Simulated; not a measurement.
**MgH2S2: a spread of methods and bases**

Aim: run MgH2S2 under a spread of inputs, and see what each costs and gives.

The runs use an electronic-structure code, Gaussian basis; the settings change from run to run.

## 1. The geometry

The geometry comes from an earlier relaxation with PBE0-D4 in a triple-zeta def2 set; it is a stationary point.

SMILES `[SH][Mg][SH]`, 5 atoms, charge 0, spin multiplicity 1.

Atoms are counted from 1 here; the program's logs count them from 0.

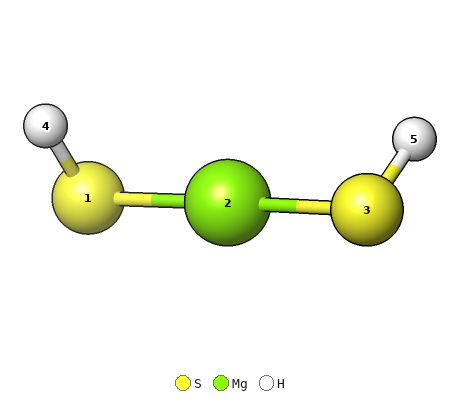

The structure; sulfur yellow, magnesium green, hydrogen white; atoms are numbered from 1 in the order of the file.

## 2. PBE0-DH/def2-SVPD

Set apart from the defaults: finite nuclei.

The input, in.yaml:

```yaml
crystal:
  periodic: [false, false, false]
  atoms:
    - {symbol: S, position_ang: [-2.273823, 0.016679, -0.393593]}
    - {symbol: Mg, position_ang: [-0.102702, 0.143794, 0.304728]}
    - {symbol: S, position_ang: [2.058936, 0.283774, 1.029508]}
    - {symbol: H, position_ang: [-1.965051, 0.458005, -1.626463]}
    - {symbol: H, position_ang: [2.332440, -0.975954, 0.644320]}
basis:
  gaussian: {orbitals: def2-SVPD, nuclear_model: gaussian}
hamiltonian: {xc: {name: PBE0-DH}}
```

Command:

```bash
dft run in.yaml --threads 4 --pin off --events-out ev --progress --plain --max-ram 10444MiB
```

The log of the run:

```text
Functional definition: PBE0-DH
  name "PBE0-DH"
  cite "Brémond & Adamo, J. Chem. Phys. 135, 024106 (2011) doi:10.1063/1.3604569"
  cite "Perdew, Burke & Ernzerhof, Phys. Rev. Lett. 77, 3865 (1996) doi:10.1103/PhysRevLett.77.3865"
  parameter a = 1/2
  parameter c = 1/8
  exchange = (1 - a)*pbe_x + a*exact_x
  correlation = (1 - c)*pbe_c + c*(mp2_os + mp2_ss)
809 factors; integrals over basis functions are off by at most 9.9e-4 eV
mean field evaluation 1: about -27126.3037 eV, gradient 2.2e1 eV
mean field evaluation 2: about -27126.3535 eV, gradient 2.2e1 eV
mean field evaluation 4: about -27127.9974 eV, gradient 8.2e-1 eV
mean field evaluation 8: about -27128.0071 eV, gradient 1.5e-2 eV
mean field evaluation 16: about -27128.0071 eV, gradient 5.9e-6 eV
mean field -27128.00707757 eV, -996.9358720770 hartree, gradient 6.0e-6 eV, S^2 0.000000; 0 other end points of the search recorded, 0 dependent functions left out
11 core orbitals not correlated: weight in the atoms' cores, before any rotation towards them, 1.000 or more for the frozen orbitals, at most 0.000 for the correlated occupied ones
reference -27128.00710423 eV, -996.9358730570 hartree; 12, 12 occupied and 68, 68 virtual orbitals, 809 factors
second order -11.03788655 eV of doubles, -0.00000000 eV of singles
Total energy: -27129.38684005 eV, -996.9865774131 hartree
```

It took 1.2 s on 4 threads of Arm Neoverse V1, shared host.

## 3. rPW86-PBE/x2c-TZVPPall

Set apart from the defaults: density fitting with def2-universal-jkfit.

Edit in.yaml of step 2 so:

```diff
@@ -9,3 +9,3 @@
 basis:
-  gaussian: {orbitals: def2-SVPD, nuclear_model: gaussian}
-hamiltonian: {xc: {name: PBE0-DH}}
+  gaussian: {orbitals: x2c-TZVPPall, fitting: {mean_field: def2-universal-jkfit}}
+hamiltonian: {xc: {name: rPW86-PBE}}
```

Launched as before.

The log of the run:

```text
Functional definition: rPW86-PBE
  name "rPW86-PBE"
  cite "Murray, Lee & Langreth, J. Chem. Theory Comput. 5, 2754 (2009) doi:10.1021/ct900365q"
  cite "Perdew, Burke & Ernzerhof, Phys. Rev. Lett. 77, 3865 (1996) doi:10.1103/PhysRevLett.77.3865"
  parent pbe
  exchange = rpw86_x
  correlation = pbe_c
404 factors; integrals over basis functions are off by at most 1.3e0 eV
mean field evaluation 1: about -27241.4905 eV, gradient 3.5e1 eV
mean field evaluation 2: about -27232.5717 eV, gradient 6.6e1 eV
mean field evaluation 4: about -27245.3768 eV, gradient 2.9e0 eV
mean field evaluation 8: about -27245.3987 eV, gradient 3.2e-2 eV
mean field -27245.39870363 eV, -1001.2499347640 hartree, gradient 1.7e-5 eV, S^2 0.000000; 0 other end points of the search recorded, 0 dependent functions left out
reference -27245.39880387 eV, -1001.2499384475 hartree; 23, 23 occupied and 121, 121 virtual orbitals, 404 factors
Total energy: -27245.39880387 eV, -1001.2499384475 hartree
Relativity: scalar
```

Run time: 1.6 s. Hardware: 4 threads of Arm Neoverse V1, shared host.

## 4. MP2/aug-cc-pVTZ

Set apart from the defaults: unrestricted orbitals, density fitting with def2-universal-jkfit, relativity set to none.

Edit in.yaml of step 3 so:

```diff
@@ -9,3 +9,6 @@
 basis:
-  gaussian: {orbitals: x2c-TZVPPall, fitting: {mean_field: def2-universal-jkfit}}
-hamiltonian: {xc: {name: rPW86-PBE}}
+  gaussian: {orbitals: aug-cc-pVTZ, fitting: {mean_field: def2-universal-jkfit}}
+magnetization: {spin_polarized: true, initial_magnetization: 0}
+hamiltonian: {xc: {name: HF}, pseudopotentials: {relativity: none}}
+correlation: {method: mp2}
+output: {forces: true}
```

Launched as before.

The log of the run, shortened:

```text
Functional definition: HF
  name "HF"
  cite "Fock, Z. Phys. 61, 126 (1930) doi:10.1007/BF01340294"
  parent pbe
[...]
404 factors; integrals over basis functions are off by at most 1.1e0 eV
[...]
mean field -27101.96636688 eV, -995.9788936101 hartree, gradient 1.3e-6 eV, S^2 0.000000; 0 other end points of the search recorded, 0 dependent functions left out
11 core orbitals not correlated: weight in the atoms' cores, before any rotation towards them, 1.000 or more for the frozen orbitals, at most 0.000 for the correlated occupied ones
reference -27101.96636688 eV, -995.9788936101 hartree; 12, 12 occupied and 173, 173 virtual orbitals, 404 factors
second order -11.62250960 eV of doubles, -0.00000000 eV of singles
[...]
Total energy: -27113.58887648 eV, -996.4060129601 hartree
Atom 0 at    -2.273823     0.016679    -0.393593 Å, force     0.000366     0.036438    -0.102480 eV/Å
Atom 1 at    -0.102702     0.143794     0.304728 Å, force     0.007533    -0.011004    -0.020715 eV/Å
Atom 2 at     2.058936     0.283774     1.029508 Å, force     0.043888    -0.097694    -0.019000 eV/Å
Atom 3 at    -1.965051     0.458005    -1.626463 Å, force    -0.013935    -0.036867     0.112178 eV/Å
Atom 4 at     2.332440    -0.975954     0.644320 Å, force    -0.037852     0.109126     0.030018 eV/Å
Dipole moment:     0.048239    -0.067647    -0.134181 e Å
```

It took 2.9 s on 4 threads of Arm Neoverse V1, shared host; peak memory 0.41 GiB.

Largest force 0.119 eV/Å, dipole 0.76 D, ⟨S²⟩ 0.000.

## 5. r2SCAN0/def2-SVPD

Set apart from the defaults: charge +1, multiplicity 2, atoms shaken by 0.03 Å, the search for lower states set to full.

The input, in.yaml:

```yaml
crystal:
  periodic: [false, false, false]
  atoms:
    - {symbol: S, position_ang: [-2.270503, -0.023130, -0.369243]}
    - {symbol: Mg, position_ang: [-0.085868, 0.070064, 0.352171]}
    - {symbol: S, position_ang: [2.045384, 0.213225, 1.034794]}
    - {symbol: H, position_ang: [-1.998105, 0.499982, -1.628619]}
    - {symbol: H, position_ang: [2.325300, -0.952079, 0.608978]}
basis:
  gaussian: {orbitals: def2-SVPD}
total_charge: 1
magnetization: {spin_polarized: true, initial_magnetization: 1}
hamiltonian: {xc: {name: r2SCAN0}}
scf: {lower_state_search: full}
```

Launched as before.

The log of the run, shortened:

```text
Functional definition: r2SCAN0
  name "r2SCAN0"
  cite "Bursch, Neugebauer, Ehlert & Grimme, J. Chem. Phys. 156, 134105 (2022) doi:10.1063/5.0086040"
  cite "Furness, Kaplan, Ning, Perdew & Sun, J. Phys. Chem. Lett. 11, 8208 (2020) doi:10.1021/acs.jpclett.0c02405"
  cite "Furness, Kaplan, Ning, Perdew & Sun, J. Phys. Chem. Lett. 11, 9248 (2020) doi:10.1021/acs.jpclett.0c03077"
  parent r2scan
[...]
809 factors; integrals over basis functions are off by at most 1.0e-3 eV
[...]
mean field -27129.86122355 eV, -997.0040106850 hartree, gradient 4.2e-5 eV, S^2 0.758748; 13 other end points of the search recorded, 0 dependent functions left out
reference -27129.86126551 eV, -997.0040122272 hartree; 23, 22 occupied and 68, 69 virtual orbitals, 809 factors
Total energy: -27129.86126551 eV, -997.0040122272 hartree
```

Run time: 19 s. Hardware: 4 threads of Arm Neoverse V1, shared host; peak memory 0.37 GiB.

⟨S²⟩ 0.759.

## 6. wPBEh/def2-TZVPP

Set apart from the defaults: high accuracy.

The input, in.yaml:

```yaml
crystal:
  periodic: [false, false, false]
  atoms:
    - {symbol: S, position_ang: [-2.273823, 0.016679, -0.393593]}
    - {symbol: Mg, position_ang: [-0.102702, 0.143794, 0.304728]}
    - {symbol: S, position_ang: [2.058936, 0.283774, 1.029508]}
    - {symbol: H, position_ang: [-1.965051, 0.458005, -1.626463]}
    - {symbol: H, position_ang: [2.332440, -0.975954, 0.644320]}
basis:
  gaussian: {orbitals: def2-TZVPP}
hamiltonian: {xc: {name: wPBEh}}
accuracy: high
output: {forces: true}
```

Same command.

The log of the run, shortened:

```text
Functional definition: wPBEh
  name "wPBEh"
  cite "Heyd, Scuseria & Ernzerhof, J. Chem. Phys. 118, 8207 (2003) doi:10.1063/1.1564060"
  cite "Krukau, Vydrov, Izmaylov & Scuseria, J. Chem. Phys. 125, 224106 (2006) doi:10.1063/1.2404663"
  cite "Heyd & Scuseria, J. Chem. Phys. 120, 7274 (2004) doi:10.1063/1.1668634"
  cite "Ernzerhof & Perdew, J. Chem. Phys. 109, 3313 (1998) doi:10.1063/1.476928"
  cite "Perdew, Burke & Ernzerhof, Phys. Rev. Lett. 77, 3865 (1996) doi:10.1103/PhysRevLett.77.3865"
  parent pbe
[...]
2348 factors; integrals over basis functions are off by at most 2.1e-8 eV
114 factors; integrals over basis functions are off by at most 1.5e-9 eV
[...]
mean field -27141.83978991 eV, -997.4442148796 hartree, gradient 3.2e-8 eV, S^2 0.000000; 0 other end points of the search recorded, 0 dependent functions left out
[...]
reference -27141.83979323 eV, -997.4442150013 hartree; 23, 23 occupied and 121, 121 virtual orbitals, 2348 factors
Total energy: -27141.83979323 eV, -997.4442150013 hartree
Atom 0 at    -2.273823     0.016679    -0.393593 Å, force    -0.022178     0.005146    -0.025212 eV/Å
Atom 1 at    -0.102702     0.143794     0.304728 Å, force     0.000966    -0.001773    -0.002480 eV/Å
Atom 2 at     2.058936     0.283774     1.029508 Å, force     0.030331    -0.015585     0.004181 eV/Å
Atom 3 at    -1.965051     0.458005    -1.626463 Å, force    -0.003469    -0.006382     0.018331 eV/Å
Atom 4 at     2.332440    -0.975954     0.644320 Å, force    -0.005650     0.018594     0.005180 eV/Å
Dipole moment:     0.055026    -0.077197    -0.153039 e Å
```

Wall time 5.5 s (4 threads of Arm Neoverse V1, shared host); peak memory 0.54 GiB.

Largest force 0.034 eV/Å, dipole 0.86 D.

## 7. PBEsol/aug-cc-pVDZ

Options: the search for lower states set to off.

Edit in.yaml of step 6 so:

```diff
@@ -9,5 +9,5 @@
 basis:
-  gaussian: {orbitals: def2-TZVPP}
-hamiltonian: {xc: {name: wPBEh}}
-accuracy: high
+  gaussian: {orbitals: aug-cc-pVDZ}
+hamiltonian: {xc: {name: PBEsol}}
+scf: {lower_state_search: off}
 output: {forces: true}
```

The command is unchanged.

The log of the run, shortened:

```text
Functional definition: PBEsol
  name "PBEsol"
  cite "Perdew et al., Phys. Rev. Lett. 100, 136406 (2008) doi:10.1103/PhysRevLett.100.136406"
  cite "Perdew, Burke & Ernzerhof, Phys. Rev. Lett. 77, 3865 (1996) doi:10.1103/PhysRevLett.77.3865"
  parent pbesol
[...]
1129 factors; their error is unknown
[...]
mean field -27091.01100485 eV, -995.5762914815 hartree, gradient 3.0e-6 eV, S^2 0.000000; 0 other end points of the search recorded, 0 dependent functions left out
[...]
reference -27091.01106869 eV, -995.5762938277 hartree; 23, 23 occupied and 76, 76 virtual orbitals, 1129 factors
Total energy: -27091.01106869 eV, -995.5762938277 hartree
Atom 0 at    -2.273823     0.016679    -0.393593 Å, force    -0.401390    -0.229619     0.533349 eV/Å
Atom 1 at    -0.102702     0.143794     0.304728 Å, force     0.009102    -0.013155    -0.025083 eV/Å
Atom 2 at     2.058936     0.283774     1.029508 Å, force     0.110158     0.639905     0.277546 eV/Å
Atom 3 at    -1.965051     0.458005    -1.626463 Å, force     0.166752     0.215256    -0.593106 eV/Å
Atom 4 at     2.332440    -0.975954     0.644320 Å, force     0.115378    -0.612386    -0.192706 eV/Å
Dipole moment:     0.052030    -0.072996    -0.144708 e Å
Checks for a lower state left out: stability, starts, cluster_reference, orbital_swaps, neighbouring_geometries, increment
```

Run time: 0.65 s. Hardware: 4 threads of Arm Neoverse V1, shared host.

Largest force 0.706 eV/Å, dipole 0.82 D.

## 8. SVWN5/6-31G

This run has charge +1, multiplicity 2, atoms shaken by 0.08 Å.

The input, in.yaml:

```yaml
crystal:
  periodic: [false, false, false]
  atoms:
    - {symbol: S, position_ang: [-2.239189, -0.044406, -0.385304]}
    - {symbol: Mg, position_ang: [-0.059924, 0.085818, 0.303836]}
    - {symbol: S, position_ang: [2.050794, 0.247894, 1.020888]}
    - {symbol: H, position_ang: [-1.918749, 0.330783, -1.656451]}
    - {symbol: H, position_ang: [2.255961, -1.115022, 0.732247]}
basis:
  gaussian: {orbitals: 6-31G}
total_charge: 1
magnetization: {spin_polarized: true, initial_magnetization: 1}
hamiltonian: {xc: {name: SVWN5}}
```

The command is unchanged.

The log of the run:

```text
Functional definition: SVWN5
  name "SVWN5"
  cite "Dirac, Proc. Camb. Phil. Soc. 26, 376 (1930) doi:10.1017/S0305004100016108"
  cite "Slater, Phys. Rev. 81, 385 (1951) doi:10.1103/PhysRev.81.385"
  cite "Vosko, Wilk & Nusair, Can. J. Phys. 58, 1200 (1980) doi:10.1139/p80-159"
  exchange = slater_x
  correlation = vwn5_c
477 factors; integrals over basis functions are off by at most 3.1e-4 eV
mean field evaluation 1: about -27029.8686 eV, gradient 2.8e1 eV
mean field evaluation 2: about -26971.4094 eV, gradient 7.3e1 eV
mean field evaluation 4: about -27031.3033 eV, gradient 2.4e1 eV
mean field evaluation 8: about -27034.9323 eV, gradient 1.2e1 eV
mean field evaluation 16: about -27037.2668 eV, gradient 1.2e-1 eV
mean field evaluation 32: about -27036.8604 eV, gradient 1.3e0 eV
mean field -27037.26770129 eV, -993.6012615040 hartree, gradient 1.2e-5 eV, S^2 0.751325; 2 other end points of the search recorded, 0 dependent functions left out
reference -27037.26774375 eV, -993.6012630645 hartree; 23, 22 occupied and 20, 21 virtual orbitals, 477 factors
Total energy: -27037.26774375 eV, -993.6012630645 hartree
```

It took 0.75 s on 4 threads of Arm Neoverse V1, shared host.

⟨S²⟩ 0.751.

## 9. wB97X/def2-mTZVPP

Set apart from the defaults: multiplicity 3.

The input, in.yaml:

```yaml
crystal:
  periodic: [false, false, false]
  atoms:
    - {symbol: S, position_ang: [-2.273823, 0.016679, -0.393593]}
    - {symbol: Mg, position_ang: [-0.102702, 0.143794, 0.304728]}
    - {symbol: S, position_ang: [2.058936, 0.283774, 1.029508]}
    - {symbol: H, position_ang: [-1.965051, 0.458005, -1.626463]}
    - {symbol: H, position_ang: [2.332440, -0.975954, 0.644320]}
basis:
  gaussian: {orbitals: def2-mTZVPP}
magnetization: {spin_polarized: true, initial_magnetization: 2}
hamiltonian: {xc: {name: wB97X}}
output: {forces: true}
```

Launched as before.

The log of the run, shortened:

```text
Functional definition: wB97X
  name "wB97X"
  cite "Chai & Head-Gordon, J. Chem. Phys. 128, 084106 (2008) doi:10.1063/1.2834918"
  cite "Becke, J. Chem. Phys. 107, 8554 (1997) doi:10.1063/1.475007"
[...]
  # The coefficients of nought are those of the uniform gas.
[...]
      + exact_x_lr(omega)
[...]
      + integral(e_c_pw_opposite_spin*poly(b97_u_opposite, 1, cos1, cos2, cos3, cos4))
726 factors; integrals over basis functions are off by at most 1.0e-3 eV
201 factors; integrals over basis functions are off by at most 8.5e-6 eV
[...]
mean field -27145.14734953 eV, -997.5657654535 hartree, gradient 1.7e-5 eV, S^2 2.005421; 6 other end points of the search recorded, 0 dependent functions left out
[...]
reference -27145.14734812 eV, -997.5657654017 hartree; 24, 22 occupied and 54, 56 virtual orbitals, 726 factors
Total energy: -27145.14734812 eV, -997.5657654017 hartree
Atom 0 at    -2.273823     0.016679    -0.393593 Å, force    -3.051362    -0.364701    -0.357395 eV/Å
Atom 1 at    -0.102702     0.143794     0.304728 Å, force     2.280870     0.079101     0.800307 eV/Å
Atom 2 at     2.058936     0.283774     1.029508 Å, force     0.677726     0.054567     0.205302 eV/Å
Atom 3 at    -1.965051     0.458005    -1.626463 Å, force     0.093796     0.223153    -0.651380 eV/Å
Atom 4 at     2.332440    -0.975954     0.644320 Å, force    -0.001030     0.007881     0.003167 eV/Å
Dipole moment:    -1.398569    -0.135561    -0.697277 e Å
```

Run time: 7 s. Hardware: 4 threads of Arm Neoverse V1, shared host; peak memory 0.3 GiB.

Largest force 3.094 eV/Å, dipole 7.53 D, ⟨S²⟩ 2.005.

## 10. All runs side by side

| level | charge | multiplicity | geometry | functions | energy (eV) | time |
| --- | --- | --- | --- | --- | --- | --- |
| PBE0-DH/def2-SVPD | 0 | 1 | relaxed | 91 | -27129.387 | 1.2 s |
| rPW86-PBE/x2c-TZVPPall | 0 | 1 | relaxed | 144 | -27245.399 | 1.6 s |
| MP2/aug-cc-pVTZ | 0 | 1 | relaxed | 196 | -27113.589 | 2.9 s |
| r2SCAN0/def2-SVPD | 1 | 2 | shaken | 91 | -27129.861 | 19 s |
| wPBEh/def2-TZVPP | 0 | 1 | relaxed | 144 | -27141.840 | 5.5 s |
| PBEsol/aug-cc-pVDZ | 0 | 1 | relaxed | 99 | -27091.011 | 0.65 s |
| SVWN5/6-31G | 1 | 2 | shaken | 43 | -27037.268 | 0.75 s |
| wB97X/def2-mTZVPP | 0 | 3 | relaxed | 78 | -27145.147 | 7 s |

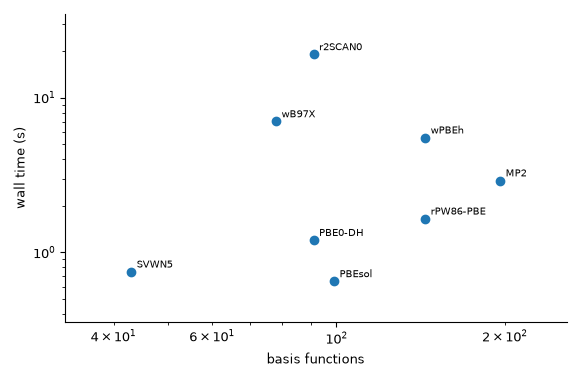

Wall time against the number of basis functions (shared host).

## 11. Summary of results

| quantity | value |
| --- | --- |
| runs | 8 |
| quickest | PBEsol/aug-cc-pVDZ, 0.65 s |
| slowest | r2SCAN0/def2-SVPD, 19 s |
| spread of total energies, same state and geometry | 154.4 eV |
| dipole, same state and geometry | 0.76 to 0.86 D |

**Reading.** r2SCAN0/def2-SVPD took 29 times as long as PBEsol/aug-cc-pVDZ. The jobs differ in tasks and options as well as level. The totals spread over 154 eV; they can't be compared across methods or bases. Some of these runs are scalar-relativistic and others not, which shifts the totals of all-electron atoms past neon by eV; core potentials, where a basis has them, take the core out of the total altogether. At the PBE0-D4/def2-TZVP geometry and in the same state, runs without warnings or point charges leave forces up to 0.71 eV/Å (PBEsol/aug-cc-pVDZ). At that geometry and state the dipole changes by 14 % between the lowest and highest value.
